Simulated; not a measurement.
**Field-gradient calculation of Al6Ru**

System: Al6Ru (Cmcm, 14 atoms in the cell).
Method: DFT, PBE, plane waves, PAW, no spin polarisation.

The structure derives from a Materials Project entry. Figures and captions count atoms from 1; the log counts them from 0 in places.

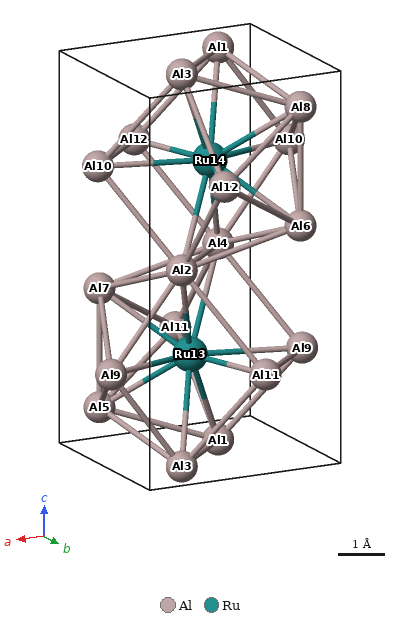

**Figure 1.** The structure as given in the input (ball-and-stick view of the cell of the calculation, seen at an oblique angle; atoms are numbered from 1 in the order of the input). Near neighbours in the crystal (not all of them lie inside the picture): Al has 9 Al at 2.70 to 2.96 Å and 2 Ru at 2.56 to 2.62 Å; Al has 10 Al at 2.56 to 2.95 Å and 1 Ru at 2.50 Å; Ru has 10 Al at 2.50 to 2.62 Å.

**Input file**
```yaml
crystal:
  lattice:
    - [3.7297716873, -3.260128098, 0.0]
    - [3.7297716873, 3.260128098, 0.0]
    - [0.0, 0.0, 8.91300468]
  atoms:
    - { symbol: Al, position: [0.31901488, 0.31901488, 0.0] }
    - { symbol: Al, position: [0.68098512, 0.68098512, 0.5] }
    - { symbol: Al, position: [0.68098512, 0.68098512, 0.0] }
    - { symbol: Al, position: [0.31901488, 0.31901488, 0.5] }
    - { symbol: Al, position: [0.8571994, 0.1428006, 0.09841014] }
    - { symbol: Al, position: [0.1428006, 0.8571994, 0.59841014] }
    - { symbol: Al, position: [0.8571994, 0.1428006, 0.40158986] }
    - { symbol: Al, position: [0.1428006, 0.8571994, 0.90158986] }
    - { symbol: Al, position: [0.02104558, 0.617227, 0.25] }
    - { symbol: Al, position: [0.97895442, 0.382773, 0.75] }
    - { symbol: Al, position: [0.382773, 0.97895442, 0.25] }
    - { symbol: Al, position: [0.617227, 0.02104558, 0.75] }
    - { symbol: Ru, position: [0.53502658, 0.46497342, 0.25] }
    - { symbol: Ru, position: [0.46497342, 0.53502658, 0.75] }
kpoints:
  mp_grid: { grid: [6, 6, 3] }
scf:
  occupations: { method: fermi_dirac, width: 0.05 }
hamiltonian:
  xc: pbe
  pseudopotentials: { kind: paw, frozen_core: stored }
output:
  forces: true
  stress: true
  populations: true
  efg: { quadrupole_moments_barn: { Al: 0.1466, Ru: 0.079 } }
```

Launched with:
```bash
dft run input.yaml --threads 1 --pin off --max-ram 3072MiB --backend cpu --events-out ev --progress --plain --runs-dir out
```

**Log**
```
Ru: output.efg is read without spin–orbit coupling, which moves field gradients at and beside such atoms by some per cent and up to a factor of two; PAW files take it under magnetization.noncollinear and magnetization.spin_orbit
Engine: dft, x86_64-unknown-linux-gnu
Pseudopotentials: kind: paw
Pseudopotential: Al, paw, valence charge 3, recommended cutoff 420 eV (normal), Al.paw
Pseudopotential: Ru, paw, valence charge 16, recommended cutoff 420 eV (normal), Ru.paw
Functional definition: PBE
  parameter kappa = 0.804
  parameter beta = 0.06672455060314922
  exchange = pbe_x(kappa = kappa, mu = beta*pi^2/3)
  correlation = pbe_c(beta = beta)
Crystal: 14 atoms, lattice volume = 216.756 Å³
Basis set: ecut = 420 eV, 4239 PW (Γ), exchange–correlation on 72×72×120 points (8 copies of the dense FFT grid, shifted against one another)
Bands: 48, of which v1, the nominal top of the filled ones, is band 34 counted from 1 (33 counted from 0)
Symmetry: 8 space group operations
Space group: Cmcm (ITA 63), of the structure as read, at distance tolerance 6.0e-5 Å
k-points: 26 of 108
Non-local potential: Al, projectors of the file, l = 0: 2, l = 1: 2, l = 2: 1
Non-local potential: Ru, projectors of the file, l = 0: 3, l = 1: 2, l = 2: 2, l = 3: 1
PAW form: soft (Blöchl's): semilocal exchange-correlation on the pseudo side does not see the compensation charge
PAW one-centre angular grid: Al, 110 points (default); XC on 64 Gauss nodes
PAW one-centre angular grid: Ru, 590 points (default); XC on 64 Gauss nodes
Initial density: superposition of atomic densities (neutral atoms: chi_scale 0, normalization atom), corrected by the library's trained network
Initial wavefunctions: pseudopotential atomic-orbital guess
Functional: x = pbe(κ = 0.804, μ = 0.2195149727645171), c = pbe(β = 0.06672455060314922)
SCF iter   1: F=—  HF=-18211.842450 eV  |F-HF|=—  |Δ(HF+E_count)|=         —  Δρ=5.85e-3  dr2=1.37e-1  ethr=1.77e-3  ⟨swp⟩=6.4  Hψ=5394  notcnv=0  defer=19
preconditioner: auto → Kerker (q_TF=auto, 2.249 Å⁻¹)  [metal: Δε(μ)=0.056 eV  Ē_g=6.604 eV  σ=0.050 eV  W_gap=0.27  n_scr=42 (ndim 8)  ℏωp=18.2 eV  f_vac=0.000  D(μ)=3.06/eV (n_scr^D=16)]
SCF iter   2: F=—  HF=-18211.828356 eV  |F-HF|=—  |Δ(HF+E_count)|=   1.41e-2  Δρ=2.80e-3  dr2=3.60e-2  ethr=2.01e-4  ⟨swp⟩=1.7  Hψ=1497  notcnv=0  defer=55
SCF iter   3: F=—  HF=-18211.823052 eV  |F-HF|=—  |Δ(HF+E_count)|=   5.30e-3  Δρ=4.34e-4  dr2=7.11e-4  ethr=5.29e-5  ⟨swp⟩=2.3  Hψ=1536  notcnv=0  defer=55
SCF iter   4: F=—  HF=-18211.822854 eV  |F-HF|=—  |Δ(HF+E_count)|=   1.98e-4  Δρ=1.19e-4  dr2=5.50e-5  ethr=1.05e-6  ⟨swp⟩=2.1  Hψ=1853  notcnv=0  defer=55
SCF iter   5: F=—  HF=-18211.822783 eV  |F-HF|=—  |Δ(HF+E_count)|=   7.09e-5  Δρ=2.91e-5  dr2=2.56e-6  ethr=8.09e-8  ⟨swp⟩=2.2  Hψ=2002  notcnv=0  defer=55
SCF iter   6: F=-18211.822783 eV  HF=-18211.822783 eV  |F-HF|=1.70e-8  |Δ(HF+E_count)|=   3.85e-7  Δρ=4.24e-6  dr2=3.90e-8  ethr=1.47e-10  ⟨swp⟩=10.0  Hψ=6125  notcnv=0
SCF 1 converged in 6 iterations: F = -18211.822783 eV  dr2 = 3.90e-8
  greatest PAW one-centre occupation: 0.998 electrons in one spin orbital (limit 2), on the Ru atom at site 13 (counted from 0), in its partial waves of l = 0
```

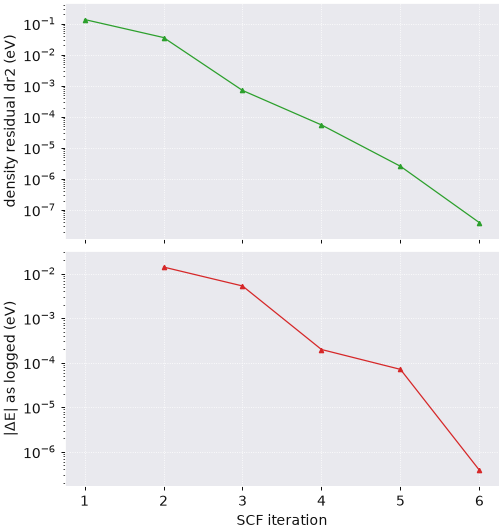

**Figure 2.** Convergence of the self-consistent field: density residual dr2 and size of the energy change against the SCF iteration. The residual falls at every step.

```
SCF converged after 6 iterations
Free energy (F): -18211.822783 eV
Harris-Foulkes:  -18211.822783 eV  (|F-HF|=1.70e-8)
Internal energy: -18211.795901 eV  (E = F + TS)
E sigma→0 (E₀):  -18211.809342 eV
Entropy (-TS):   -0.026882 eV (-1.920 meV/atom)
Fermi energy:    10.344171 eV
--- Per-component energies (eV) ---
  E_band       = -323.174363
  E_kinetic    = 1319.707739
  E_local      = -5387.737241  (includes V_loc(G=0)·N_el)
  E_nonlocal   = 810.829613
  E_hartree    = 2129.668805
  E_xc         = -864.718865
  E_vxc        = -835.012006  (∫ρ·V_xc dr)
  E_paw        = -12532.239994  (= ΣΔE_a)
  E_vpaw       = -490.294377  (= ΣTr[D̂ρ^β])
  E_aug_tail   = -0.000376  (compensation charges beyond the density's cutoff)
  E_ewald      = -3687.305583
  E_smearing   = -0.026882  (= −TS)
  E_closure    = -0.000000  (closes the sum)
  Σ components = -18211.822783   (vs F -18211.822783, Δ=0.00e0)
--- Forces (eV/Å), atoms counted from 1 ---
  atom   1  Al    -0.04310570    -0.00000000     0.00000000
  atom   2  Al     0.04310570    -0.00000000     0.00000000
  atom   3  Al     0.04310570    -0.00000000    -0.00000000
  atom   4  Al    -0.04310570    -0.00000000    -0.00000000
  atom   5  Al     0.00000000    -0.04614946    -0.03230041
  atom   6  Al     0.00000000     0.04614946    -0.03230041
  atom   7  Al     0.00000000    -0.04614946     0.03230041
  atom   8  Al    -0.00000000     0.04614946     0.03230041
  atom   9  Al     0.05924417     0.04318250     0.00000000
  atom  10  Al    -0.05924417    -0.04318250    -0.00000000
  atom  11  Al    -0.05924417     0.04318250    -0.00000000
  atom  12  Al     0.05924417    -0.04318250     0.00000000
  atom  13  Ru     0.00000000     0.02795160    -0.00000000
  atom  14  Ru    -0.00000000    -0.02795160     0.00000000
  max |Σ_I F_I| component: 2.08e-17 eV/Å
--- Stress (GPa, compression-positive) ---
        2.540140       0.000000      -0.000000
        0.000000       3.351154      -0.000000
       -0.000000      -0.000000       3.279367
  P = ⅓ Tr σ = 3.0569 GPa (30.569 kbar)
--- PAW observables at the nuclei: V_zz in 10²¹ V/m², potentials from the cell's mean, atoms counted from 1 ---
  atom   1  Al V_zz =    +2.322628   η = 0.5104   by run symmetry: allowed   C_q = +8.2332 MHz
            electrostatic potential = -1232.251603 V   contact ρ = none
  atom   2  Al V_zz =    +2.322628   η = 0.5104   by run symmetry: allowed   C_q = +8.2332 MHz
            electrostatic potential = -1232.251603 V   contact ρ = none
  atom   3  Al V_zz =    +2.322628   η = 0.5104   by run symmetry: allowed   C_q = +8.2332 MHz
            electrostatic potential = -1232.251603 V   contact ρ = none
  atom   4  Al V_zz =    +2.322628   η = 0.5104   by run symmetry: allowed   C_q = +8.2332 MHz
            electrostatic potential = -1232.251603 V   contact ρ = none
  atom   5  Al V_zz =    -2.612579   η = 0.5283   by run symmetry: allowed   C_q = -9.2610 MHz
            electrostatic potential = -1232.149558 V   contact ρ = none
  atom   6  Al V_zz =    -2.612579   η = 0.5283   by run symmetry: allowed   C_q = -9.2610 MHz
            electrostatic potential = -1232.149558 V   contact ρ = none
  atom   7  Al V_zz =    -2.612579   η = 0.5283   by run symmetry: allowed   C_q = -9.2610 MHz
            electrostatic potential = -1232.149558 V   contact ρ = none
  atom   8  Al V_zz =    -2.612579   η = 0.5283   by run symmetry: allowed   C_q = -9.2610 MHz
            electrostatic potential = -1232.149558 V   contact ρ = none
  atom   9  Al V_zz =    -3.633361   η = 0.3509   by run symmetry: allowed   C_q = -12.8794 MHz
            electrostatic potential = -1231.812498 V   contact ρ = none
  atom  10  Al V_zz =    -3.633361   η = 0.3509   by run symmetry: allowed   C_q = -12.8794 MHz
            electrostatic potential = -1231.812498 V   contact ρ = none
  atom  11  Al V_zz =    -3.633361   η = 0.3509   by run symmetry: allowed   C_q = -12.8794 MHz
            electrostatic potential = -1231.812498 V   contact ρ = none
  atom  12  Al V_zz =    -3.633361   η = 0.3509   by run symmetry: allowed   C_q = -12.8794 MHz
            electrostatic potential = -1231.812498 V   contact ρ = none
  atom  13  Ru V_zz =    +2.785161   η = 0.1652   by run symmetry: allowed   C_q = +5.3202 MHz
            electrostatic potential = -6792.445935 V   contact ρ = none
  atom  14  Ru V_zz =    +2.785161   η = 0.1652   by run symmetry: allowed   C_q = +5.3202 MHz
            electrostatic potential = -6792.445935 V   contact ρ = none
--- Band table (eV; the first three rows and the last of 26) ---
  k-point 0: bands = ["-62.2739", "-62.2739", "-32.3500", "-32.3499", "-32.3451", "-32.3448", "-32.3247", "-32.3228", "-0.8095", "0.9861", "1.1375", "4.3347", "4.3903", "5.0120", "5.4327", "5.5085", "5.6091", "5.6420", "6.0864", "6.4677", "6.5656", "6.6715", "6.7212", "6.7706", "7.1128", "7.2602", "7.3161", "7.5451", "7.6280", "8.3006", "8.3771", "8.9514", "9.2922", "9.4896", "10.2448", "11.1520", "11.3351", "11.6056", "11.7608", "11.7750", "12.1262", "12.8302", "13.0460", "13.1053", "13.1536", "13.4961", "13.8725", "14.2289"]
  k-point 1: bands = ["-62.2739", "-62.2739", "-32.3500", "-32.3499", "-32.3450", "-32.3449", "-32.3242", "-32.3233", "-0.5968", "0.0334", "2.4344", "3.9347", "4.4840", "4.8535", "5.1154", "5.3429", "5.4362", "5.5083", "5.8159", "5.8724", "6.7719", "6.7842", "6.8842", "6.9282", "7.2168", "7.2763", "7.5613", "7.8725", "7.8728", "8.7772", "8.8608", "8.9167", "9.5422", "9.5574", "10.5132", "11.1200", "11.2196", "11.4252", "11.4364", "11.5001", "11.5884", "11.8038", "11.9844", "12.7537", "12.9515", "13.3863", "14.2536", "14.8238"]
  k-point 2: bands = ["-62.2739", "-62.2739", "-32.3501", "-32.3500", "-32.3452", "-32.3449", "-32.3247", "-32.3228", "-0.6347", "1.1382", "1.3140", "3.2881", "4.4597", "4.6689", "4.8858", "5.3991", "5.6388", "5.6876", "6.3902", "6.4135", "6.5772", "6.6015", "6.7364", "6.9987", "7.1609", "7.4103", "7.5410", "7.7307", "7.7546", "8.3961", "8.4853", "9.0858", "9.3312", "9.6303", "10.3961", "10.9793", "11.0499", "11.6029", "11.7479", "11.8743", "11.9605", "12.5704", "12.8014", "12.9213", "13.0963", "13.5697", "13.8140", "13.8825"]
  k-point 25: bands = ["-62.2739", "-62.2739", "-32.3506", "-32.3505", "-32.3458", "-32.3457", "-32.3242", "-32.3233", "1.8420", "2.0426", "2.4272", "2.5410", "2.8087", "2.9797", "3.5176", "3.5433", "4.6233", "4.7313", "5.3689", "5.7123", "6.0859", "6.0869", "6.3570", "6.8284", "7.2875", "7.3311", "7.8874", "8.4759", "8.5530", "8.6123", "8.8648", "9.0513", "9.3909", "9.6755", "11.7076", "12.4197", "12.8575", "12.9992", "13.4261", "13.5864", "13.7746", "13.9178", "13.9748", "14.1225", "14.1388", "14.4736", "14.6514", "14.7672"]
--- Löwdin populations: 14 sites ---
  site symbol       q [e]
     0     Al      3.0117
     1     Al      3.0117
     2     Al      3.0117
     3     Al      3.0117
     4     Al      2.9159
     5     Al      2.9159
     6     Al      2.9159
     7     Al      2.9159
     8     Al      2.8588
     9     Al      2.8588
    10     Al      2.8588
    11     Al      2.8588
    12     Ru     16.1404
    13     Ru     16.1404
  spilling = 0.008433 (of n_electrons = 68.000000)
```

**Key numbers**

| quantity | value |
| --- | --- |
| outcome | converged |
| space group (tolerance 0.01 Å) | Cmcm (63) |
| electrons treated | 68 |
| free energy | −18211.8228 eV |
| Fermi energy | 10.344 eV |
| pressure | 3.06 GPa |
| field gradient V_zz (10²¹ V/m²) | Al 2.32, Al 2.32, Al 2.32, Al 2.32, Al −2.61, Al −2.61, Al −2.61, Al −2.61 (the first 8 of 14 sites) |
| largest force (length of the vector), held atoms and coordinates included | 0.073 eV/Å |
| hardware | 1 thread of Intel Xeon (Granite Rapids), 64 GiB of memory available, shared host |
| wall time | 8.9 s |
| peak memory | 0.56 GiB |

**Notes**

Settings chosen away from the usual ones: kpoints.mp_grid.grid = [6, 6, 3]. These settings are looser than, or depart from, a standard set-up, so the numbers are not reference values for this system. Warnings of the run: the field gradients leave out spin–orbit coupling.
